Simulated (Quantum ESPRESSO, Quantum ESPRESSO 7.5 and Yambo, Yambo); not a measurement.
# SnTe (Fm-3m): Bethe-Salpeter spectra with Yambo

Wanted: excitons and ε₂ of SnTe (Fm-3m), with cost.

Main program and level: Quantum ESPRESSO 7.5 and Yambo 5.3.0; PBE and many-body steps on it, plane waves.

The database entry behind the starting cell differs from later determinations by our own check (about 0.3 % short), so it need not match the best structure at ambient conditions.

## Step 1: The structure

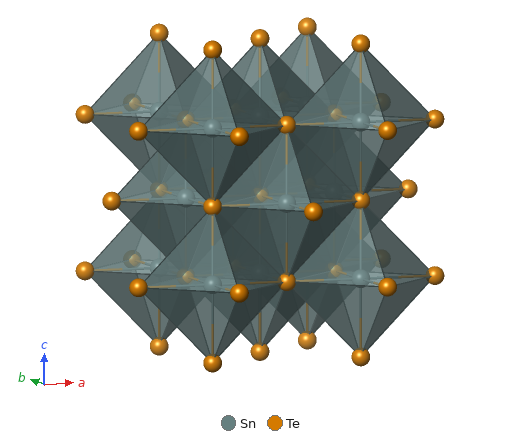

Start, viewed slightly off an axis; tin teal, tellurium orange. This picture shows the conventional cell, with its axes. Some periodic images of atoms are drawn too.

The cell and positions come from the Crystallography Open Database and are kept as given unless a step says otherwise. Spin-orbit coupling is left out unless a step names it.

## Step 2: Empty states on the mesh, 4×4×4 mesh, 165 bands

This step: Quantum ESPRESSO 7.5; DFT, PBE, plane waves, norm-conserving pseudopotentials.

The sums over transitions need many empty states on a uniform mesh; this step solves for them.

Input file pw.in:

```
&control
  calculation = 'nscf'
  prefix = 'x'
  outdir = 'o'
  pseudo_dir = 'pseudo'
/
&system
  ibrav = 0
  nat = 2
  ntyp = 2
  ecutwfc = 88.0
  nbnd = 165
  force_symmorphic = .true.
/
&electrons
  conv_thr = 1e-9
  electron_maxstep = 80
  diago_full_acc = .true.
  diago_thr_init = 5e-6
/
ATOMIC_SPECIES
  Sn 118.71 Sn.upf
  Te 127.6 Te.upf
CELL_PARAMETERS angstrom
  -0.0000000000 3.1508500000 3.1508500000
  3.1508500000 -0.0000000000 3.1508500000
  3.1508500000 3.1508500000 -0.0000000000
ATOMIC_POSITIONS crystal
  Sn 0.0000000000 0.0000000000 0.0000000000
  Te 0.5000000000 0.5000000000 0.5000000000
K_POINTS automatic
  4 4 4 0 0 0
```

Started as:

```
OMP_NUM_THREADS=1 mpirun -n 4 pw.x -nk 4 -in pw.in > pw.out
```

Output:

```text
Program PWSCF v.7.5 starts

     This program is part of the open-source Quantum ESPRESSO suite
     for quantum simulation of materials; please cite
         "P. Giannozzi et al., J. Phys.:Condens. Matter 21 395502 (2009);
         "P. Giannozzi et al., J. Phys.:Condens. Matter 29 465901 (2017);
         "P. Giannozzi et al., J. Chem. Phys. 152 154105 (2020);
     in publications or presentations arising from this work. More details at

     Atomic positions and unit cell read from directory:
     o/x.save/

     Message from routine setup:
[...]
52.3590  52.6671  54.3267  54.3267  54.7919  54.9574  54.9574  55.9153
     [... 9 further rows ...]
    95.1486  95.3919  95.4599  95.4599  95.5673  97.1703  97.1703  98.2508
    98.2508  98.8218  98.8218  99.1750  99.7797

          k = 0.3536 0.0000 0.0000 (  5862 PWs)   bands (ev):

     [... further k-points ...]

     highest occupied, lowest unoccupied level (ev):    11.4833   11.5768

     XML data file, pseudopotentials, collected wavefunctions

=------------------------------------------------------------------------------=
   JOB DONE.
=------------------------------------------------------------------------------=
```

Wall time 25 s (4 MPI ranks of Arm Neoverse V1, shared host); peak memory 0.56 GiB.

This step gave:

- gap: 0.09347 eV
- k of the valence top: 0, 0, -0.5
- k of the conduction bottom: 0, 0, -0.5
- least direct gap: 0.09347 eV
- k points computed: 8
- lowest point of the top converged band, above the valence top: 87.2784 eV

On this mesh the gap is 0.093 eV.

The density comes from a self-consistent run that is not shown.

## Step 3: Conversion and set-up

This step: Yambo 5.3.0; conversion and set-up on PBE, plane waves, norm-conserving pseudopotentials.

The states are converted to the many-body program's format and the q mesh is built.

Started as:

```
(cd o/x.save; p2y > p2y.log; mv SAVE ../..); yambo > setup.log
```

Output:

```text
 Yambo, version 5.3.0

 [02] CORE Variables Setup
 =========================

  [02.01] Unit cells
  ==================

  Cell kind             :  FCC
  Atoms in the cell     :  Sn  Te
  number of Sn atoms    :  1
  number of Te atoms    :  1

  List of atomic masses
  Mass of Sn    :  118.7100
  Mass of Te    :  127.6000

  List of atomic coordinates    : [cc]
  Sn1       :  0.000000  0.000000  0.000000  order 1
  Te1       :  5.954244  5.954244  5.954244  order 2

  Alat factors          :  5.954244  5.954244  5.954244 [a.u.]
  Direct lattice volume :  422.1918 [a.u.]
[...]
==========================================

 IBZ Q-points                                      :   8
 BZ  Q-points                                      :   64

 K/Q-points units:
 rlu = crystal or reduced units; cc = cartesian coordinates; iku = interal k-units

 Q [1]          [rlu]:  0.000000  0.000000  0.000000
 Q [2]          [rlu]:  0.78548E-18  0.78548E-18  0.25000
 Q [3]          [rlu]: -0.15710E-17 -0.15710E-17 -0.50000
[...]
Q [7]          [rlu]: -0.49919E-17 -0.50000     -0.50000
 Q [8]          [rlu]:  0.250000 -0.500000 -0.250000

  [03.01] X indexes
  =================

   [03.01.01] Sigma indexes
   ========================

 [06] Game Over & Game summary
```

## Step 4: Screening and self-energy, 4×4×4 mesh, 165 bands, screening to 163.3 eV

G0W0 replaces the xc potential by the self-energy, built once from these orbitals. Only a window of levels is corrected, while the sums run over the empty bands that the input names.

This step: G0W0 on PBE, plane waves, norm-conserving pseudopotentials.

Input file gw1.in:

```
HF_and_locXC
gw0
dyson
ppa
em1d
rim_cut
RandQpts= 1000000
RandGvec= 1 RL
EXXRLvcs= 88 Ry
VXCRLvcs= 352 Ry
Chimod= "HARTREE"
% BndsRnXp
 1 | 165 |
%
NGsBlkXp= 12 Ry
% LongDrXp
 1 | 1 | 1 |
%
% GbndRnge
 1 | 165 |
%
DysSolver= "n"
ExtendOut
PPAPntXp= 27.21138 eV
% QPkrange
 3 | 3 | 22 | 25 |
 1 | 1 | 22 | 25 |
%
```

Started as:

```
OMP_NUM_THREADS=1 mpirun -n 4 yambo -F gw1.in -J gw1 -C gw1 > gw1.log
```

Output:

```text
 Yambo, version 5.3.0

 [02] CORE Variables Setup
 =========================

  [... cell, symmetries and grids as in the set-up ...]

  [02.05] Energies & Occupations
  ==============================

  [X] === General ===
  [X] Electronic Temperature                        :  0.000000  0.000000 [eV K]
  [X] Bosonic    Temperature                        :  0.000000  0.000000 [eV K]
  [X] Finite Temperature mode                       : no
  [X] El. density                                   :  0.73527E+24 [cm-3]
[...]
QP @ state[ 1 ] b range                          :  22  25
   QP @ state[ 2 ] K range                          :  3  3
   QP @ state[ 2 ] b range                          :  22  25
   GF energies kind                                 : Perdew, Burke & Ernzerhof(X)+Perdew, Burke & Ernzerhof(C)
   GF WF`s kind                                     : Perdew, Burke & Ernzerhof(X)+Perdew, Burke & Ernzerhof(C)
   Xs energies kind                                 : Perdew, Burke & Ernzerhof(X)+Perdew, Burke & Ernzerhof(C)
   Xs WF`s kind                                     : Perdew, Burke & Ernzerhof(X)+Perdew, Burke & Ernzerhof(C)

 [11] Game Over & Game summary
```

This step gave:

```
G0W0 gap on the points computed              : 0.1565 eV
starting gap on the mesh                     : 0.09347 eV
k of the valence top                         : 0, 0, -0.5
k of the conduction bottom                   : 0, 0, -0.5
least direct G0W0 gap on the computed points : 0.1565 eV
```

The gap on the mesh goes from 0.09 eV to 0.16 eV, a correction of +0.06 eV.

The gap opens by 0.063 eV; the next steps shift the empty bands rigidly by 0.063 eV. The exciton steps add spin-orbit coupling, which this shift does not hold.

## Step 5: Empty states on the mesh, 4×4×4 mesh, 74 bands

This step: Quantum ESPRESSO 7.5; DFT, PBE with spin-orbit coupling, plane waves, norm-conserving pseudopotentials.

Edit pw.in of step 2 so:

```diff
@@ -11,4 +11,6 @@
   ecutwfc = 88.0
-  nbnd = 165
+  nbnd = 74
   force_symmorphic = .true.
+  noncolin = .true.
+  lspinorb = .true.
 /
```

Started as:

```
OMP_NUM_THREADS=1 mpirun -n 4 pw.x -nk 4 -in pw.in > pw.out
```

Output:

```text
[banner, memory and clock lines left out]
Program PWSCF v.7.5 starts

     Atomic positions and unit cell read from directory:
     o/x.save/

     Message from routine setup:
     using ibrav=0 with symmetry is DISCOURAGED, use correct ibrav instead

     G-vector sticks info

     bravais-lattice index     =            0
     lattice parameter (alat)  =       8.4206  a.u.
     unit-cell volume          =     422.1918 (a.u.)^3
     number of atoms/cell      =            2
     number of atomic types    =            2
     number of electrons       =        46.00
[...]
-148.1552-148.1552-118.3842-118.3842-104.9707-104.9707 -95.2621 -95.2621
[...]
31.2371  31.2371

          k =-0.3536-0.3536 0.3536 (  5900 PWs)   bands (ev):

  -148.1552-148.1552-118.3842-118.3842-104.9707-104.9707 -95.2621 -95.2621
[...]
20.5107  20.5107  20.5193  20.5193  21.0445  21.0445  21.0986  21.0986
    26.4104  26.4104  26.6016  26.6016  26.9290  26.9290  27.1132  27.1132
    27.8555  27.8555

          k = 0.3536 0.0000 0.0000 (  5862 PWs)   bands (ev):

     [... further k-points ...]

     highest occupied, lowest unoccupied level (ev):    11.3645   11.6283

     XML data file, pseudopotentials, collected wavefunctions
```

It took 15 s on 4 MPI ranks; peak memory 0.57 GiB.

This step gave:

| Item | Value |
| --- | --- |
| gap | 0.2638 eV |
| k of the valence top | 0, 0, -0.5 |
| k of the conduction bottom | 0, 0, -0.5 |
| least direct gap | 0.2638 eV |
| k points computed | 8 |
| lowest point of the top converged band, above the valence top | 14.53 eV |

On this mesh the gap is 0.264 eV.

The density comes from a self-consistent run that is not shown, made with spin-orbit coupling and fully relativistic files.

## Step 6: Conversion and set-up

This step: Yambo 5.3.0; conversion and set-up on PBE with spin-orbit coupling, plane waves, norm-conserving pseudopotentials.

Started as:

```
(cd o/x.save; p2y > p2y.log; mv SAVE ../..); yambo > setup.log
```

Output:

```text
 Yambo, version 5.3.0

 [02] CORE Variables Setup
 =========================

  [02.01] Unit cells
  ==================

  Cell kind             :  FCC
  Atoms in the cell     :  Sn  Te
  number of Sn atoms    :  1
  number of Te atoms    :  1

  List of atomic masses
  Mass of Sn    :  118.7100
  Mass of Te    :  127.6000

  List of atomic coordinates    : [cc]
  Sn1       :  0.000000  0.000000  0.000000  order 1
  Te1       :  5.954244  5.954244  5.954244  order 2

  Alat factors          :  5.954244  5.954244  5.954244 [a.u.]
  Direct lattice volume :  422.1918 [a.u.]
[...]
==========================================

 IBZ Q-points                                      :   8
 BZ  Q-points                                      :   64

 K/Q-points units:
 rlu = crystal or reduced units; cc = cartesian coordinates; iku = interal k-units

 Q [1]          [rlu]:  0.000000  0.000000  0.000000
 Q [2]          [rlu]:  0.78548E-18  0.78548E-18  0.25000
 Q [3]          [rlu]: -0.15710E-17 -0.15710E-17 -0.50000
[...]
Q [7]          [rlu]: -0.49919E-17 -0.50000     -0.50000
 Q [8]          [rlu]:  0.250000 -0.500000 -0.250000

  [03.01] X indexes
  =================

   [03.01.01] Sigma indexes
   ========================

 [06] Game Over & Game summary
```

(Part 1 of 3 ends here.)

[Paths, hosts, dates, memory and timing lines, banners, echoed tables and standing remarks are left out of the program output.]

[Logs are printed without paths, hosts, clocks, repeated set-up lines and the standing remarks that a program may print on its own settings, such as how far it seeks lower states.]

[Runs of the session that timed out or met a known fault of the program may be left out.]

[Hosts, paths, dates, database ids (printed as entryN), source tags and the programs' standing remarks are cut or masked in the printed files.]
